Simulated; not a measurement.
# GaAsSe3: what a guessed cell relaxes into, part 3 of 4

Aim: relax a trial structure of GaAsSe3 and see where it ends.

DFT PBE, scalar-relativistic, plane waves, PAW.

## 4. Full relaxation

The end of the coarse run is made exact in the group found at a tolerance of 0.06 Å and reduced to its primitive cell.

Contents of input.yaml:

```yaml
crystal:
  lattice:
    - [4.8860146146, 0.0, 0.0]
    - [0.0, 4.8860146146, 0.0]
    - [0.0, 0.0, 5.9347800964]
  atoms:
    - { symbol: Ga, position: [0.5, 0.5, 0.6754446598] }
    - { symbol: As, position: [0.0, 0.0, 0.0455539797] }
    - { symbol: Se, position: [0.0, 0.0, 0.4298188814] }
    - { symbol: Se, position: [0.5, 0.0, 0.8965916996] }
    - { symbol: Se, position: [0.0, 0.5, 0.8965916996] }
basis:
  ecutwfc: 420
kpoints:
  mp_grid: { grid: [8, 8, 6] }
hamiltonian:
  xc: pbe
scf:
  occupations: { method: gaussian, width: 0.1 }
output:
  forces: true
  stress: true
  eigenvalues: true
  write_density: true
  write_potential: true
  elf: true
  volumetric_format: npy
relax:
  adjacent_minimum: "off"
  f_tol: 0.01
  max_steps: 80
  cell: { stress_tol: 0.05 }
```

On the command line:

```bash
$ dft run input.yaml --threads 1 --pin off --max-ram 2560MiB --backend cpu --events-out ev --progress --plain --runs-dir out
```

What it wrote:

```text
Warning: RAYON_NUM_THREADS=1 ignored (pool sized by the plan → 1); use --threads N
Engine: dft, aarch64-unknown-linux-gnu
Pseudopotentials: kind: paw
Pseudopotential: Ga, paw, valence charge 13, recommended cutoff 420 eV (normal), Ga.paw
Pseudopotential: As, paw, valence charge 15, recommended cutoff 420 eV (normal), As.paw
Pseudopotential: Se, paw, valence charge 16, recommended cutoff 420 eV (normal), Se.paw
Functional definition: PBE
  parameter kappa = 0.804
  parameter beta = 0.06672455060314922
  exchange = pbe_x(kappa = kappa, mu = beta*pi^2/3)
  correlation = pbe_c(beta = beta)
Crystal: 5 atoms, lattice volume = 141.682 Å³
Basis set: ecut = 420 eV, 2735 PW (Γ), exchange–correlation on 72×72×80 points (8 copies of the dense FFT grid, shifted against one another)
Bands: 46, of which v1, the nominal top of the filled ones, is band 38 counted from 1 (37 counted from 0)
Symmetry: 8 space group operations
Space group: P4mm (ITA 99), of the structure as read, at distance tolerance 5.2e-5 Å
k-points: 60 of 384 (time reversal used)
Non-local potential: Ga, projectors of the file, l = 0: 2, l = 1: 2, l = 2: 3, l = 3: 1
Non-local potential: As, projectors of the file, l = 0: 2, l = 1: 2, l = 2: 3, l = 3: 1
Non-local potential: Se, projectors of the file, l = 0: 2, l = 1: 2, l = 2: 3, l = 3: 1
PAW form: soft (Blöchl's): semilocal exchange-correlation on the pseudo side does not see the compensation charge
PAW one-centre angular grid: Ga, 590 points (default); XC on 64 Gauss nodes
PAW one-centre angular grid: As, 590 points (default); XC on 64 Gauss nodes
PAW one-centre angular grid: Se, 590 points (default); XC on 64 Gauss nodes
Initial density: superposition of atomic densities (neutral atoms: chi_scale 0, normalization atom), corrected by the library's trained network
Initial wavefunctions: pseudopotential atomic-orbital guess
Functional: x = pbe(κ = 0.804, μ = 0.2195149727645171), c = pbe(β = 0.06672455060314922)
SCF iter   1: F=—  HF=-25045.799916 eV  |F-HF|=—  |Δ(HF+E_count)|=         —  Δρ=5.03e-3  dr2=9.11e-2  ethr=1.77e-3  ⟨swp⟩=5.8  Hψ=10137  notcnv=0  defer=30
preconditioner: auto → LDOS  [metal: Δε(μ)=0.020 eV  Ē_g=11.874 eV  σ=0.100 eV  W_gap=0.11  n_scr=28 (ndim 8)  ℏωp=18.7 eV  f_vac=0.165  D(μ)=3.97/eV (n_scr^D=28)  β→1.0]
SCF iter   2: F=—  HF=-25045.785785 eV  |F-HF|=—  |Δ(HF+E_count)|=   1.41e-2  Δρ=1.93e-3  dr2=8.88e-3  ethr=1.20e-4  ⟨swp⟩=2.0  Hψ=3922  notcnv=0  defer=88
SCF iter   3: F=—  HF=-25045.784389 eV  |F-HF|=—  |Δ(HF+E_count)|=   1.40e-3  Δρ=4.84e-4  dr2=7.85e-4  ethr=1.17e-5  ⟨swp⟩=2.0  Hψ=4353  notcnv=0  defer=88
SCF iter   4: F=—  HF=-25045.784314 eV  |F-HF|=—  |Δ(HF+E_count)|=   7.48e-5  Δρ=1.68e-4  dr2=5.06e-5  ethr=1.03e-6  ⟨swp⟩=2.0  Hψ=4353  notcnv=0  defer=88
SCF iter   5: F=—  HF=-25045.784275 eV  |F-HF|=—  |Δ(HF+E_count)|=   3.92e-5  Δρ=6.77e-5  dr2=6.04e-6  ethr=6.65e-8  ⟨swp⟩=2.0  Hψ=4353  notcnv=0  defer=88
SCF iter   6: F=—  HF=-25045.784276 eV  |F-HF|=—  |Δ(HF+E_count)|=   6.10e-7  Δρ=2.22e-5  dr2=1.13e-6  ethr=7.95e-9  ⟨swp⟩=2.0  Hψ=4355  notcnv=0  defer=88
SCF iter   7: F=—  HF=-25045.784276 eV  |F-HF|=—  |Δ(HF+E_count)|=   4.17e-7  Δρ=8.61e-6  dr2=2.12e-7  ethr=1.48e-9  ⟨swp⟩=2.0  Hψ=3730  notcnv=0  defer=88
SCF iter   8: F=-25045.784276 eV  HF=-25045.784276 eV  |F-HF|=3.49e-8  |Δ(HF+E_count)|=   4.74e-8  Δρ=3.54e-6  dr2=3.75e-8  ethr=1.32e-10  ⟨swp⟩=13.8  Hψ=18695  notcnv=0
SCF 1 converged in 8 iterations: F = -25045.784276 eV  dr2 = 3.75e-8
relax step   1: F+E_penalty+E_count = -25045.78427622 eV  Δ(F+E_penalty+E_count) = +0.000e0 eV  max|allowed force component| = 2.014e-1 eV/Å  Δτ_max = 0.0000 Å  P = +0.425 GPa  Ω = 141.682 Å³  (8 SCF iters, dr2 threshold 1.00e-7 eV, accepted)
[... from here on, the SCF cycles and remarks between the steps are left out ...]
relax step   2: F+E_penalty+E_count = -25045.79888500 eV  Δ(F+E_penalty+E_count) = -1.461e-2 eV  max|allowed force component| = 1.467e-1 eV/Å  Δτ_max = 0.0507 Å  P = +0.003 GPa  Ω = 141.595 Å³  energy of the carried Pulay correction = +8.069e-6 eV  (7 SCF iters, dr2 threshold 5.00e-7 eV, accepted)
relax step   3: F+E_penalty+E_count = -25045.83491659 eV  Δ(F+E_penalty+E_count) = -3.603e-2 eV  max|allowed force component| = 3.904e-1 eV/Å  Δτ_max = 0.1626 Å  P = +0.028 GPa  Ω = 142.828 Å³  energy of the carried Pulay correction = -1.065e-4 eV  (8 SCF iters, dr2 threshold 5.00e-7 eV, accepted)
relax step   4: F+E_penalty+E_count = -25045.89041671 eV  Δ(F+E_penalty+E_count) = -5.550e-2 eV  max|allowed force component| = 6.463e-1 eV/Å  Δτ_max = 0.1916 Å  P = +0.292 GPa  Ω = 145.074 Å³  energy of the carried Pulay correction = -3.127e-4 eV  (8 SCF iters, dr2 threshold 5.00e-7 eV, accepted)
relax step   5: F+E_penalty+E_count = -25045.98990818 eV  Δ(F+E_penalty+E_count) = -9.949e-2 eV  max|allowed force component| = 6.457e-1 eV/Å  Δτ_max = 0.1949 Å  P = +0.394 GPa  Ω = 148.334 Å³  energy of the carried Pulay correction = -6.064e-4 eV  (8 SCF iters, dr2 threshold 5.00e-7 eV, accepted)
relax step   6: F+E_penalty+E_count = -25046.08131882 eV  Δ(F+E_penalty+E_count) = -9.141e-2 eV  max|allowed force component| = 5.866e-1 eV/Å  Δτ_max = 0.1948 Å  P = +0.057 GPa  Ω = 151.264 Å³  energy of the carried Pulay correction = -8.647e-4 eV  (8 SCF iters, dr2 threshold 5.00e-7 eV, accepted)
relax step   7: F+E_penalty+E_count = -25046.13201541 eV  Δ(F+E_penalty+E_count) = -5.070e-2 eV  max|allowed force component| = 5.158e-1 eV/Å  Δτ_max = 0.1915 Å  P = -0.224 GPa  Ω = 154.268 Å³  energy of the carried Pulay correction = -1.124e-3 eV  (8 SCF iters, dr2 threshold 5.00e-7 eV, accepted)
relax step   8: F+E_penalty+E_count = -25046.16075266 eV  Δ(F+E_penalty+E_count) = -2.874e-2 eV  max|allowed force component| = 2.877e-1 eV/Å  Δτ_max = 0.1704 Å  P = +0.712 GPa  Ω = 157.942 Å³  energy of the carried Pulay correction = -1.435e-3 eV  (7 SCF iters, dr2 threshold 5.00e-7 eV, accepted)
relax step   9: F+E_penalty+E_count = -25046.17929516 eV  Δ(F+E_penalty+E_count) = -1.854e-2 eV  max|allowed force component| = 3.330e-1 eV/Å  Δτ_max = 0.0894 Å  P = -0.242 GPa  Ω = 166.687 Å³  energy of the carried Pulay correction = -2.144e-3 eV  (7 SCF iters, dr2 threshold 5.00e-7 eV, accepted)
relax step  10: F+E_penalty+E_count = -25046.18993792 eV  Δ(F+E_penalty+E_count) = -1.064e-2 eV  max|allowed force component| = 3.606e-2 eV/Å  Δτ_max = 0.0894 Å  P = -0.207 GPa  Ω = 164.174 Å³  energy of the carried Pulay correction = -1.945e-3 eV  (7 SCF iters, dr2 threshold 5.00e-7 eV, accepted)
relax step  11: F+E_penalty+E_count = -25046.19136780 eV  Δ(F+E_penalty+E_count) = -1.430e-3 eV  max|allowed force component| = 2.342e-1 eV/Å  Δτ_max = 0.1271 Å  P = +0.337 GPa  Ω = 163.402 Å³  energy of the carried Pulay correction = -1.883e-3 eV  (7 SCF iters, dr2 threshold 4.33e-7 eV, accepted)
relax step  12: F+E_penalty+E_count = -25046.19521081 eV  Δ(F+E_penalty+E_count) = -3.843e-3 eV  max|allowed force component| = 1.644e-1 eV/Å  Δτ_max = 0.0720 Å  P = -0.113 GPa  Ω = 165.328 Å³  energy of the carried Pulay correction = -2.037e-3 eV  (7 SCF iters, dr2 threshold 5.00e-7 eV, accepted)
relax step  13: F+E_penalty+E_count = -25046.19626096 eV  Δ(F+E_penalty+E_count) = -1.050e-3 eV  max|allowed force component| = 3.745e-3 eV/Å  Δτ_max = 0.0150 Å  P = -0.001 GPa  Ω = 165.284 Å³  energy of the carried Pulay correction = -2.033e-3 eV  (5 SCF iters, dr2 threshold 5.00e-7 eV, accepted)
relax step  14: F+E_penalty+E_count = -25046.19870144 eV  Δ(F+E_penalty+E_count) = -2.440e-3 eV  max|allowed force component| = 4.562e-3 eV/Å  Δτ_max = 0.0000 Å  P = +0.009 GPa  Ω = 165.284 Å³  stress off target by 1.09e-2 GPa  SCF on the basis re-selected at this cell (its energy is not comparable with the rows above)  (9 SCF iters)
basis re-selected at this cell: Δ(F+E_penalty+E_count) = -2.440e-3 eV, ΔP = +0.011 GPa vs the last step (what re-selecting the basis moved, of the pressure what is left beyond the Pulay correction that the steps carried, after the strain that the cell walked since its last selection, with what the two solves' SCF thresholds leave and, on support functions, any second-order correction that the steps lacked; it is no measure of the basis error at this ecutwfc). The dense FFT grid was sized anew with the basis: this SCF ran on 36×36×45 points, the steps before it on 36×36×40, so part of this shift can come from that change (see relax.cell in the input reference). This SCF's stress stands 1.09e-2 GPa from its target on what of the cell is left free (relax.cell.stress_tol is 5.00e-2 GPa) and its largest allowed force component is 4.56e-3 eV/Å (relax.f_tol is 1.00e-2 eV/Å): within both
SCF converged after 9 iterations
Free energy (F): -25046.198701 eV
Harris-Foulkes:  -25046.198701 eV  (|F-HF|=0.00e0)
Internal energy: -25046.190338 eV  (E = F + TS)
E sigma→0 (E₀):  -25046.194520 eV
Entropy (-TS):   -0.008364 eV (-1.673 meV/atom)
Fermi energy:    4.181130 eV
--- Per-component energies (eV) ---
  E_band       = -1756.967766
  E_kinetic    = 567.828963
  E_local      = -14462.846123  (includes V_loc(G=0)·N_el)
  E_nonlocal   = -2032.085044
  E_hartree    = 7059.417496
  E_xc         = -457.709140
  E_vxc        = -427.017396  (∫ρ·V_xc dr)
  E_paw        = -9557.250048  (= ΣΔE_a)
  E_vpaw       = 478.318665  (= ΣTr[D̂ρ^β])
  E_aug_tail   = -0.001857  (compensation charges beyond the density's cutoff)
  E_ewald      = -6163.544584
  E_smearing   = -0.008364  (= −TS)
  E_closure    = -0.000000  (closes the sum)
  Σ components = -25046.198701   (vs F -25046.198701, Δ=0.00e0)
--- Forces (eV/Å), atoms counted from 1 ---
  atom   1  Ga     0.00000000     0.00000000     0.00036653
  atom   2  As     0.00000000     0.00000000    -0.00030470
  atom   3  Se    -0.00000000    -0.00000000    -0.00456203
  atom   4  Se     0.00000000     0.00000000     0.00225025
  atom   5  Se     0.00000000     0.00000000     0.00225025
  max |Σ_I F_I| component: 3.10e-7 eV/Å
--- Stress (GPa, compression-positive) ---
        0.010944      -0.000000       0.000000
       -0.000000       0.010944       0.000000
        0.000000       0.000000       0.005985
  P = ⅓ Tr σ = 0.0093 GPa (0.093 kbar)
--- Band table (eV; the first three rows and the last of 60) ---
  k-point 0: bands = ["-43.5213", "-43.5206", "-43.5182", "-43.5163", "-43.4156", "-43.4156", "-43.3958", "-43.3958", "-43.3694", "-43.3687", "-42.4275", "-42.3553", "-42.3553", "-42.1886", "-42.1885", "-32.0069", "-32.0043", "-31.9310", "-31.9298", "-31.9298", "-11.2081", "-11.1607", "-11.0497", "-11.0497", "-10.9615", "-10.0022", "-8.1648", "-7.7310", "-4.4941", "-1.1580", "-1.1580", "0.2092", "1.5749", "1.5749", "1.6531", "2.2385", "3.0524", "3.7847", "3.7847", "6.8034", "6.8034", "7.7172", "8.5584", "9.3049", "9.7613", "11.0793"]
[... 3 lines left out ...]
--- Relaxed structure (13 steps of the walk, 13 accepted, 1 SCFs on fresh bases) ---
  F+E_penalty+E_count = -25046.19870144 eV   max|allowed force component| = 4.562e-3 eV/Å   (the final SCF, on the basis selected at the relaxed cell)
  cell:  # Å, volume = 165.2837 Å³
    - [5.114184811032597, 3.610110745026663e-34, -1.4801454054609317e-32]
    - [3.610110745026663e-34, 5.114184811032597, 0.0]
    - [-1.7978532986493304e-32, 0.0, 6.319419744637664]
  atoms:
    - { symbol: Ga, position: [0.5, 0.5, 0.8837132022231232] }
    - { symbol: As, position: [1.8131910039132284e-34, 1.5442672768404087e-84, 0.011336226547926327] }
    - { symbol: Se, position: [1.5215037554576228e-33, 4.941655285889308e-83, 0.36112848656499597] }
    - { symbol: Se, position: [0.5, 1.0691058840368783e-50, 0.843911502381977] }
    - { symbol: Se, position: [-1.553037512047418e-33, 0.5, 0.843911502381977] }
```

Wall time 22 min (1 thread of Arm Neoverse N1, shared host); peak memory 0.67 GiB.

Relaxation path:

| step | energy from step 1 (eV/cell) | largest force component (eV/Å) | pressure (GPa) | volume (Å³) |
| --- | --- | --- | --- | --- |
| 1 | 0.0000 | 0.2014 | 0.42 | 141.68 |
| 2 | -0.0146 | 0.1467 | 0.00 | 141.60 |
| 3 | -0.0506 | 0.3904 | 0.03 | 142.83 |
| 4 | -0.1061 | 0.6463 | 0.29 | 145.07 |
| 5 | -0.2056 | 0.6457 | 0.39 | 148.33 |
| 6 | -0.2970 | 0.5866 | 0.06 | 151.26 |
| 7 | -0.3477 | 0.5158 | -0.22 | 154.27 |
| 8 | -0.3765 | 0.2877 | 0.71 | 157.94 |
| 9 | -0.3950 | 0.3330 | -0.24 | 166.69 |
| 10 | -0.4057 | 0.0361 | -0.21 | 164.17 |
| 11 | -0.4071 | 0.2342 | 0.34 | 163.40 |
| 12 | -0.4109 | 0.1644 | -0.11 | 165.33 |
| 13 | -0.4120 | 0.0037 | 0.00 | 165.28 |
| 14 | -0.4144 | 0.0046 | 0.01 | 165.28 |

Step 1 is the start. Step 14 repeats the geometry before it on a plane-wave basis chosen anew for that cell, so its energy need not be comparable with the rows above.

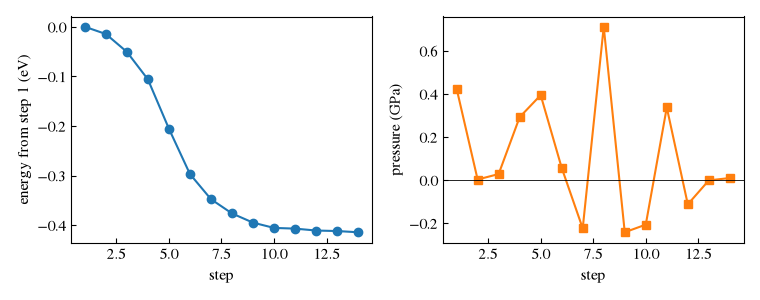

Energy and pressure along the relaxation.

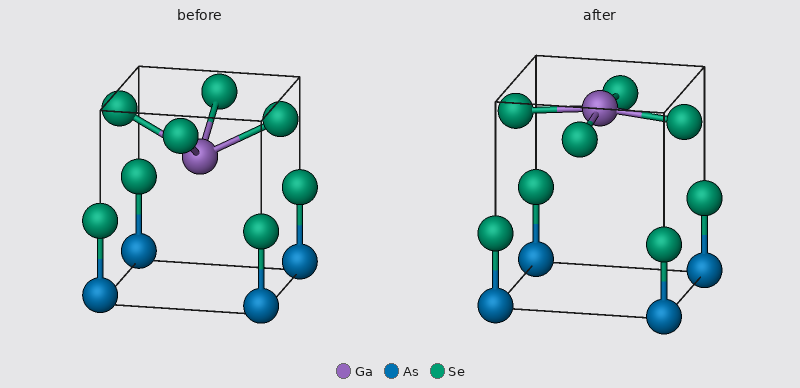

The structure before (left) and after (right) the relaxation, drawn at the same scale.

|  | before | after | change |
| --- | --- | --- | --- |
| a (Å) | 4.886 | 5.114 | +4.7 % |
| b (Å) | 4.886 | 5.114 | +4.7 % |
| c (Å) | 5.935 | 6.319 | +6.5 % |
| volume (Å³/atom) | 28.34 | 33.06 | +16.7 % |
| shortest distance (Å) | 2.281 | 2.210 | -3.1 % |
| space group (0.01 Å) | P4mm | P4mm | same |

The end holds layers, chains or molecules that no bond joins, and this functional has no dispersion term, so the space between them comes out too large.

Forces and stress were held to the start's 8 operations: a distortion of lower symmetry was not tested.

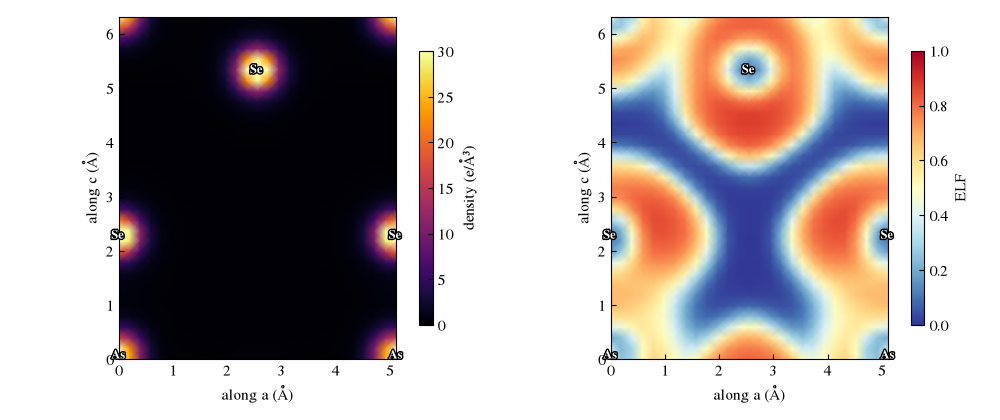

Density (left) and ELF (right) in a lattice plane of the grid's cell (edges 5.11 and 6.32 Å, at 0.000 of the third edge), which holds As and Se. Only atoms in the plane are labelled; the density scale stops at 30.05 e/Å³. Both are smooth fields of the valence electrons: close to the nuclei they are not physical.

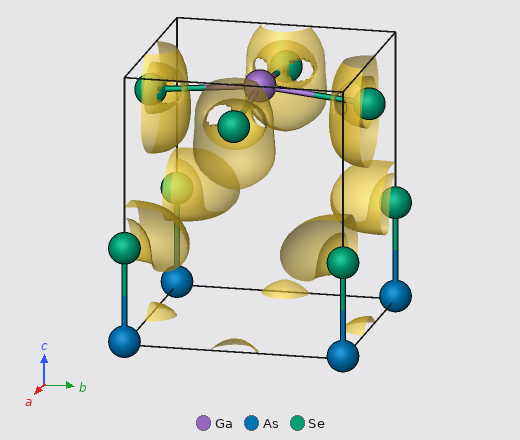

Surface of ELF = 0.75, drawn in one cell.

Outside the cores ELF peaks at 0.88 beside Se, off the lines to its neighbours, 1.0 Å from Se; 0.81 in the shell around Se, 0.8 Å from Se; 0.75 beside As, off the lines to its neighbours, 0.9 Å from As.

(Part 3 of 4 ends here.)
